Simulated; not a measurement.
# H₂O (singlet): one geometry, many settings at angle H2–O1–H3 = 180.0°

Aim: run H₂O (singlet) at one geometry under a spread of methods and options, and see what each costs and gives.

Computed with an electronic-structure code, Gaussian basis. Level: the settings change from run to run.

9 further runs of the same task are left out: 1 for a mislabelled method, 4 that didn't finish, 4 set aside as unsound or not needed.

## 1. The system

The geometry derives from a PBE0/def2-TZVP stationary point (not a proven minimum). One angle is set to the value named; bond lengths are kept.

3 atoms, charge 0, spin multiplicity 1.

Atoms are counted from 1 here; the program's logs count them from 0.

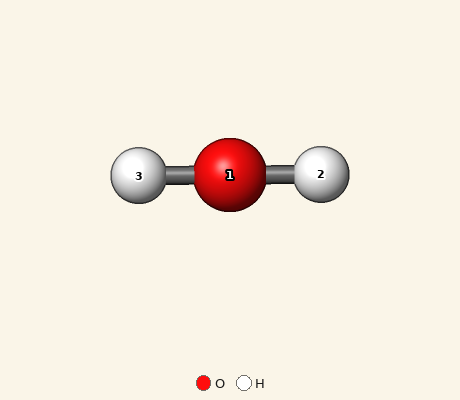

The structure; oxygen red, hydrogen white; atoms are numbered from 1 in the order of the file.

## 2. CCSD/STO-3G

in.yaml

```yaml
crystal:
  periodic: [false, false, false]
  atoms:
    - {symbol: O, position_ang: [0.000000, 0.000000, 0.000000]}
    - {symbol: H, position_ang: [0.000000, 0.000000, -0.959529]}
    - {symbol: H, position_ang: [0.000000, 0.000000, 0.959529]}
basis:
  gaussian: {orbitals: STO-3G}
magnetization: {spin_polarized: true, initial_magnetization: 0}
hamiltonian: {xc: {name: r2SCAN}}
correlation: {method: ccsd, electrons: outside_noble_gas}
```

The run is started by

```sh
$ dft run in.yaml --threads 1 --pin off --events-out ev --progress --plain --max-ram 2393MiB
```

The program printed:

```text
Functional definition: r2SCAN
  name "r2SCAN"
  cite "Furness, Kaplan, Ning, Perdew & Sun, J. Phys. Chem. Lett. 11, 8208 (2020) doi:10.1021/acs.jpclett.0c02405"
  cite "Furness, Kaplan, Ning, Perdew & Sun, J. Phys. Chem. Lett. 11, 9248 (2020) doi:10.1021/acs.jpclett.0c03077"
  parent r2scan
  parameter k0 = 0.174
  parameter k1 = 0.065
  parameter a1 = 4.9479
  exchange = r2scan_x(k0 = k0, k1 = k1, a1 = a1)
  correlation = r2scan_c
90 factors; integrals over basis functions are off by at most 4.9e-6 eV
mean field evaluation 1: about -2044.8806 eV, gradient 1.3e1 eV
mean field evaluation 2: about -2044.8584 eV, gradient 1.3e1 eV
mean field evaluation 4: about -2045.8120 eV, gradient 3.0e-2 eV
mean field evaluation 8: about -2045.8119 eV, gradient 4.6e-5 eV
mean field -2045.81192671 eV, -75.1822016054 hartree, gradient 1.7e-8 eV, S^2 0.000000; 0 other end points of the search recorded, 0 dependent functions left out
1 core orbitals not correlated: weight in the atoms' cores, before any rotation towards them, 1.000 or more for the frozen orbitals, at most 0.000 for the correlated occupied ones
reference -2036.76457381 eV, -74.8497175189 hartree; 4, 4 occupied and 2, 2 virtual orbitals, 90 factors
second order -0.75774052 eV of doubles, -0.01762447 eV of singles
cycle   1  -0.95210189 eV  change   -1.8e-1 eV  update   2.8e-2
cycle   2  -1.03243970 eV  change   -8.0e-2 eV  update   1.0e-2
cycle   3  -1.03311338 eV  change   -6.7e-4 eV  update   1.2e-3
cycle   4  -1.03328872 eV  change   -1.8e-4 eV  update   2.7e-4
cycle   5  -1.03326689 eV  change    2.2e-5 eV  update   3.8e-5
cycle   6  -1.03327443 eV  change   -7.5e-6 eV  update   2.4e-6
Total energy: -2037.79784824 eV, -74.8876896539 hartree
```

Wall time 0.6 s (1 thread of Arm Neoverse V2, shared host).

From the report: ⟨S²⟩ of the determinant 0.000 (pure singlet: 0.00); correlation -1.0333 eV; T1 0.003; largest double amplitude 0.08. The orbitals are Kohn-Sham ones, so correlation energy and T1 don't compare with those on Hartree-Fock orbitals.

## 3. BCCD on UHF/def2-mTZVP

in.yaml

```yaml
crystal:
  periodic: [false, false, false]
  atoms:
    - {symbol: O, position_ang: [0.000000, 0.000000, 0.000000]}
    - {symbol: H, position_ang: [0.000000, 0.000000, -0.959529]}
    - {symbol: H, position_ang: [0.000000, 0.000000, 0.959529]}
basis:
  gaussian: {orbitals: def2-mTZVP, point_charges: [{charge: 1.00, position_ang: [4.141, -0.296, -0.464]}]}
magnetization: {spin_polarized: true, initial_magnetization: 0}
correlation: {method: bccd, electrons: outside_noble_gas, diis_vectors: 1}
scf: {lower_state_search: light}
output: {forces: true}
```

Same command.

The program printed:

```text
Functional definition: HF
  name "HF"
  cite "Fock, Z. Phys. 61, 126 (1930) doi:10.1007/BF01340294"
  parent pbe
  exchange = exact_x
  correlation = 0
284 factors; integrals over basis functions are off by at most 1.1e-3 eV
mean field evaluation 1: about -2066.1440 eV, gradient 2.4e1 eV
mean field evaluation 2: about -2066.1436 eV, gradient 2.4e1 eV
mean field evaluation 4: about -2067.9325 eV, gradient 6.9e-1 eV
mean field evaluation 8: about -2067.9348 eV, gradient 8.2e-5 eV
mean field -2067.93476003 eV, -75.9952007345 hartree, gradient 2.2e-6 eV, S^2 0.000000; 0 other end points of the search recorded, 0 dependent functions left out
1 core orbitals not correlated: weight in the atoms' cores, before any rotation towards them, 1.000 or more for the frozen orbitals, at most 0.000 for the correlated occupied ones
reference -2067.93476003 eV, -75.9952007345 hartree; 4, 4 occupied and 25, 25 virtual orbitals, 284 factors
second order -5.82532994 eV of doubles, -0.00000000 eV of singles
cycle   1  -5.82011994 eV  change    5.2e-3 eV  update   4.4e-2
cycle   2  -5.92495770 eV  change   -1.0e-1 eV  update   1.2e-2
cycle   3  -5.93880454 eV  change   -1.4e-2 eV  update   5.4e-3
cycle   4  -5.94777377 eV  change   -9.0e-3 eV  update   2.0e-3
cycle   5  -5.95018850 eV  change   -2.4e-3 eV  update   9.4e-4
cycle   6  -5.95123398 eV  change   -1.0e-3 eV  update   3.9e-4
cycle   7  -5.95159897 eV  change   -3.6e-4 eV  update   1.9e-4
cycle   8  -5.95180217 eV  change   -2.0e-4 eV  update   8.4e-5
cycle   9  -5.95186706 eV  change   -6.5e-5 eV  update   4.2e-5
cycle  10  -5.95189368 eV  change   -2.7e-5 eV  update   2.1e-5
cycle  11  -5.95190171 eV  change   -8.0e-6 eV  update   1.2e-5
cycle  12  -5.95190699 eV  change   -5.3e-6 eV  update   6.5e-6
cycle  13  -5.95190809 eV  change   -1.1e-6 eV  update   3.8e-6
cycle  14  -5.95190884 eV  change   -7.5e-7 eV  update   2.0e-6
the calculation of the forces begins
mean field evaluation 16: about -2067.9353 eV, gradient 2.4e-2 eV
Total energy: -2073.88666887 eV, -76.2139293501 hartree
Atom 0 at     0.000000     0.000000     0.000000 Å, force     0.747642    -0.053442    -0.104352 eV/Å
Atom 1 at     0.000000     0.000000    -0.959529 Å, force    -0.356271     0.025466     0.954863 eV/Å
Atom 2 at     0.000000     0.000000     0.959529 Å, force    -0.279823     0.020002    -0.880725 eV/Å
Dipole moment:    -0.076415     0.005462     0.009203 e Å
```

It took 0.87 s on 1 thread of Arm Neoverse V2, shared host.

From the report: ⟨S²⟩ of the determinant 0.000 (pure singlet: 0.00); correlation -5.9519 eV; largest double amplitude 0.05.

## 4. CCSD on RHF/pcseg-2

in.yaml

```yaml
crystal:
  periodic: [false, false, false]
  atoms:
    - {symbol: O, position_ang: [0.000000, 0.000000, 0.000000]}
    - {symbol: H, position_ang: [0.000000, 0.000000, -0.959529]}
    - {symbol: H, position_ang: [0.000000, 0.000000, 0.959529]}
basis:
  gaussian: {orbitals: pcseg-2}
magnetization: {spin_polarized: false}
correlation: {method: ccsd, electrons: all}
```

Launched as before.

The program printed:

```text
Functional definition: HF
  name "HF"
  cite "Fock, Z. Phys. 61, 126 (1930) doi:10.1007/BF01340294"
  parent pbe
  exchange = exact_x
  correlation = 0
338 factors; integrals over basis functions are off by at most 9.3e-4 eV
mean field evaluation 1: about -2066.3564 eV, gradient 3.5e1 eV
mean field evaluation 2: about -2066.3563 eV, gradient 3.5e1 eV
mean field evaluation 4: about -2068.2133 eV, gradient 9.6e-1 eV
mean field evaluation 8: about -2068.2151 eV, gradient 5.9e-5 eV
mean field evaluation 16: about -2068.2151 eV, gradient 2.9e-6 eV
mean field -2068.21510274 eV, -76.0055031393 hartree, gradient 2.9e-6 eV, S^2 0.000000; 0 other end points of the search recorded, 0 dependent functions left out
reference -2068.21510274 eV, -76.0055031393 hartree; 5, 5 occupied and 53, 53 virtual orbitals, 338 factors
second order -7.20896019 eV of doubles, -0.00000000 eV of singles
cycle   1  -7.17859845 eV  change    3.0e-2 eV  update   4.2e-2
cycle   2  -7.30062598 eV  change   -1.2e-1 eV  update   1.1e-2
cycle   3  -7.32648121 eV  change   -2.6e-2 eV  update   4.3e-3
cycle   4  -7.32426828 eV  change    2.2e-3 eV  update   7.1e-4
cycle   5  -7.32456424 eV  change   -3.0e-4 eV  update   2.0e-4
cycle   6  -7.32461976 eV  change   -5.6e-5 eV  update   4.0e-5
cycle   7  -7.32461194 eV  change    7.8e-6 eV  update   8.6e-6
Total energy: -2075.53971469 eV, -76.2746776634 hartree
```

It took 0.33 s on 1 thread of Arm Neoverse V2, shared host.

From the report: correlation -7.3246 eV; T1 0.007; largest double amplitude 0.04.

## 5. CASSCF(8,5)/6-31G

in.yaml, as its differences from that of step 4:

```diff
@@ -7,4 +7,4 @@
 basis:
-  gaussian: {orbitals: pcseg-2}
-magnetization: {spin_polarized: false}
-correlation: {method: ccsd, electrons: all}
+  gaussian: {orbitals: 6-31G}
+correlation: {active_space: {window: {electrons: 8, orbitals: 5}, states: [{multiplicity: 1, weights: [1, 1, 0.5, 0.5]}]}}
+accuracy: high
```

Launched as before.

The program printed:

```text
Functional definition: HF
  name "HF"
  cite "Fock, Z. Phys. 61, 126 (1930) doi:10.1007/BF01340294"
  parent pbe
  exchange = exact_x
  correlation = 0
220 factors; integrals over basis functions are off by at most 3.7e-9 eV
mean field evaluation 1: about -2065.0281 eV, gradient 3.0e1 eV
mean field evaluation 2: about -2065.0270 eV, gradient 3.0e1 eV
mean field evaluation 4: about -2066.4830 eV, gradient 9.8e-1 eV
mean field evaluation 8: about -2066.4857 eV, gradient 5.9e-4 eV
mean field -2066.48567055 eV, -75.9419476782 hartree, gradient 4.3e-8 eV, S^2 0.000000; 0 other end points of the search recorded, 0 dependent functions left out
reference -2066.48567055 eV, -75.9419476782 hartree; 5, 5 occupied and 8, 8 virtual orbitals, 220 factors
state -2066.05912346 eV, -75.9262723620 hartree
state -2059.49036325 eV, -75.6848748769 hartree
state -2059.48645153 eV, -75.6847311236 hartree
state -2049.69153134 eV, -75.3247744459 hartree
Total energy: -2060.04615938 eV, -75.7053000079 hartree
```

Wall time 0.09 s (1 thread of Arm Neoverse V2, shared host).

From the report: 25 determinants; active occupations (of the averaged states) 2.00, 1.83, 1.83, 1.67, 0.67.

## 6. MP2 on UHF/def2-SVP

in.yaml

```yaml
crystal:
  periodic: [false, false, false]
  atoms:
    - {symbol: O, position_ang: [0.000000, 0.000000, 0.000000]}
    - {symbol: H, position_ang: [0.000000, 0.000000, -0.959529]}
    - {symbol: H, position_ang: [0.000000, 0.000000, 0.959529]}
basis:
  gaussian: {orbitals: def2-SVP}
magnetization: {spin_polarized: true, initial_magnetization: 0}
correlation: {method: mp2, electrons: all}
output: {forces: true}
```

Same command.

The program printed:

```text
Functional definition: HF
  name "HF"
  cite "Fock, Z. Phys. 61, 126 (1930) doi:10.1007/BF01340294"
  parent pbe
  exchange = exact_x
  correlation = 0
236 factors; integrals over basis functions are off by at most 9.9e-4 eV
mean field evaluation 1: about -2063.9714 eV, gradient 2.2e1 eV
mean field evaluation 2: about -2063.9711 eV, gradient 2.2e1 eV
mean field evaluation 4: about -2065.5081 eV, gradient 6.5e-1 eV
mean field evaluation 8: about -2065.5099 eV, gradient 4.1e-5 eV
mean field -2065.50986134 eV, -75.9060873512 hartree, gradient 2.7e-7 eV, S^2 0.000000; 0 other end points of the search recorded, 0 dependent functions left out
reference -2065.50986134 eV, -75.9060873512 hartree; 5, 5 occupied and 19, 19 virtual orbitals, 236 factors
second order -5.53060489 eV of doubles, -0.00000000 eV of singles
the calculation of the forces begins
Total energy: -2071.04046622 eV, -76.1093333319 hartree
Atom 0 at     0.000000     0.000000     0.000000 Å, force    -0.000000    -0.000000     0.000000 eV/Å
Atom 1 at     0.000000     0.000000    -0.959529 Å, force    -0.000000     0.000000     1.548999 eV/Å
Atom 2 at     0.000000     0.000000     0.959529 Å, force     0.000000     0.000000    -1.548999 eV/Å
Dipole moment:     0.000000    -0.000000     0.000000 e Å
```

It took 0.12 s on 1 thread of Arm Neoverse V2, shared host.

From the report: ⟨S²⟩ of the determinant 0.000 (pure singlet: 0.00).

## 7. CCSDT(Q) on RHF/aug-cc-pVDZ

in.yaml

```yaml
crystal:
  periodic: [false, false, false]
  atoms:
    - {symbol: O, position_ang: [0.000000, 0.000000, 0.000000]}
    - {symbol: H, position_ang: [0.000000, 0.000000, -0.959529]}
    - {symbol: H, position_ang: [0.000000, 0.000000, 0.959529]}
basis:
  gaussian: {orbitals: aug-cc-pVDZ, point_charges: [{charge: -0.50, position_ang: [2.974, 0.128, 0.803]}]}
magnetization: {spin_polarized: false}
correlation: {method: ccsdt_q, electrons: valence}
```

Same command.

The program printed:

```text
Functional definition: HF
  name "HF"
  cite "Fock, Z. Phys. 61, 126 (1930) doi:10.1007/BF01340294"
  parent pbe
  exchange = exact_x
  correlation = 0
619 factors; integrals over basis functions are off by at most 2.5e-7 eV
mean field evaluation 1: about -2065.7097 eV, gradient 3.4e1 eV
mean field evaluation 2: about -2065.7091 eV, gradient 3.4e1 eV
mean field evaluation 4: about -2067.5978 eV, gradient 1.1e0 eV
mean field evaluation 8: about -2067.6002 eV, gradient 4.3e-5 eV
mean field -2067.60019715 eV, -75.9829057757 hartree, gradient 1.6e-6 eV, S^2 0.000000; 0 other end points of the search recorded, 0 dependent functions left out
1 core orbitals not correlated: weight in the atoms' cores, before any rotation towards them, 1.000 or more for the frozen orbitals, at most 0.000 for the correlated occupied ones
reference -2067.60019715 eV, -75.9829057757 hartree; 4, 4 occupied and 36, 36 virtual orbitals, 619 factors
second order -6.03944125 eV of doubles, -0.00000000 eV of singles
cycle   1  -6.06429012 eV  change   -2.5e-2 eV  update   6.3e-2
cycle   2  -6.25934652 eV  change   -2.0e-1 eV  update   2.9e-2
cycle   3  -6.38490609 eV  change   -1.3e-1 eV  update   1.0e-2
cycle   4  -6.37212481 eV  change    1.3e-2 eV  update   2.7e-3
cycle   5  -6.36597317 eV  change    6.2e-3 eV  update   1.1e-3
cycle   6  -6.36613536 eV  change   -1.6e-4 eV  update   4.0e-4
cycle   7  -6.36627367 eV  change   -1.4e-4 eV  update   1.6e-4
cycle   8  -6.36626532 eV  change    8.4e-6 eV  update   7.2e-5
cycle   9  -6.36626069 eV  change    4.6e-6 eV  update   2.8e-5
cycle  10  -6.36628968 eV  change   -2.9e-5 eV  update   1.5e-5
cycle  11  -6.36625928 eV  change    3.0e-5 eV  update   6.7e-6
cycle  12  -6.36625885 eV  change    4.4e-7 eV  update   3.3e-6
cycle  13  -6.36625860 eV  change    2.4e-7 eV  update   1.2e-6
cycle  14  -6.36625790 eV  change    7.1e-7 eV  update   4.9e-7
perturbative correction -0.01291212 eV, -0.0004745116 hartree
Total energy: -2073.97936717 eV, -76.2173359498 hartree
```

Wall time 5 s (1 thread of Arm Neoverse V2, shared host).

From the report: correlation -6.3792 eV; T1 0.011; largest double amplitude 0.03.

## 8. The runs in one table

| level | correlated | functions | energy (eV) | time |
| --- | --- | --- | --- | --- |
| CCSD/STO-3G (on r2SCAN orbitals) | outside noble gas | 7 | -2037.7978 | 0.6 s |
| BCCD on UHF/def2-mTZVP (beside a point charge) | outside noble gas | 30 | -2073.8867 | 0.87 s |
| CCSD on RHF/pcseg-2 | all | 58 | -2075.5397 | 0.33 s |
| CASSCF(8,5)/6-31G (mean of several states) |  | 13 | -2060.0462 | 0.09 s |
| MP2 on UHF/def2-SVP | all | 24 | -2071.0405 | 0.12 s |
| CCSDT(Q) on RHF/aug-cc-pVDZ (beside a point charge) | valence | 41 | -2073.9794 | 5 s |

## 9. Results

```
quantity                                                     value
    runs                                                         6
quickest        CASSCF(8,5)/6-31G (mean of several states), 0.09 s
 slowest  CCSDT(Q) on RHF/aug-cc-pVDZ (beside a point charge), 5 s
```

In words: Total energies in different bases, with other cores or another treatment of relativity can't be set against each other. CCSDT(Q) on RHF/aug-cc-pVDZ (beside a point charge) took 56 times as long as CASSCF(8,5)/6-31G (mean of several states); the jobs differ in more than the method.
